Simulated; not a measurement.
# Bilayer MnO₂: one map for each spin

Two sheets of MnO₂, cut from the crystal (space group R3̄m), with relaxed atoms (a = 2.857 Å in the plane). The run ends with a net moment of 6.0 μB a cell. Calculated with the LDA+U functional (a plane-wave cutoff of 420 eV and 12 × 12 × 1 k-points). Zero is the highest filled state on the path.

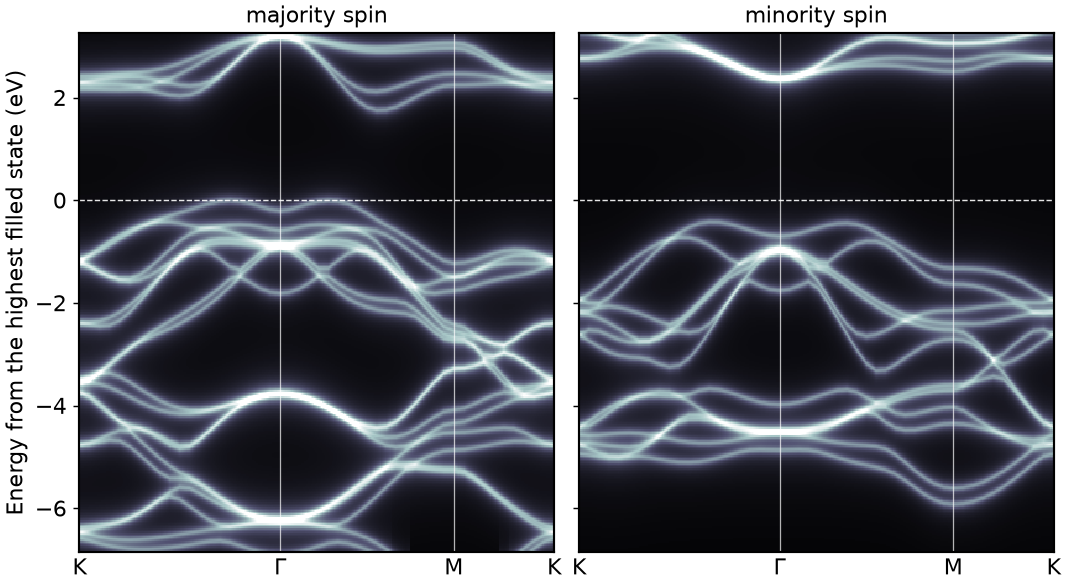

Both spins have a gap on this path: 1.75 eV for the majority, 2.79 eV for the minority. At Γ, 17 majority and 12 minority levels are filled in the window shown. The state was reached from one start with parallel moments; other magnetic orders weren't compared here. For this picture levels are drawn 120 meV wide (full width at half height), and joined by number between the computed points, so a crossing can look like a narrow gap; bright means much weight. Whether MnO₂ takes this crystal structure at room conditions isn't tested here. Spin–orbit coupling is left out.

Cost of the run (SCF, states at listed k-points, fields at the nuclei and DOS, LDA+U, spin-polarised, MnO2, 6 atoms, k-mesh 12×12×1, cutoff 420 eV): 19 s of wall time on 4 threads of Arm Neoverse V1, shared host.
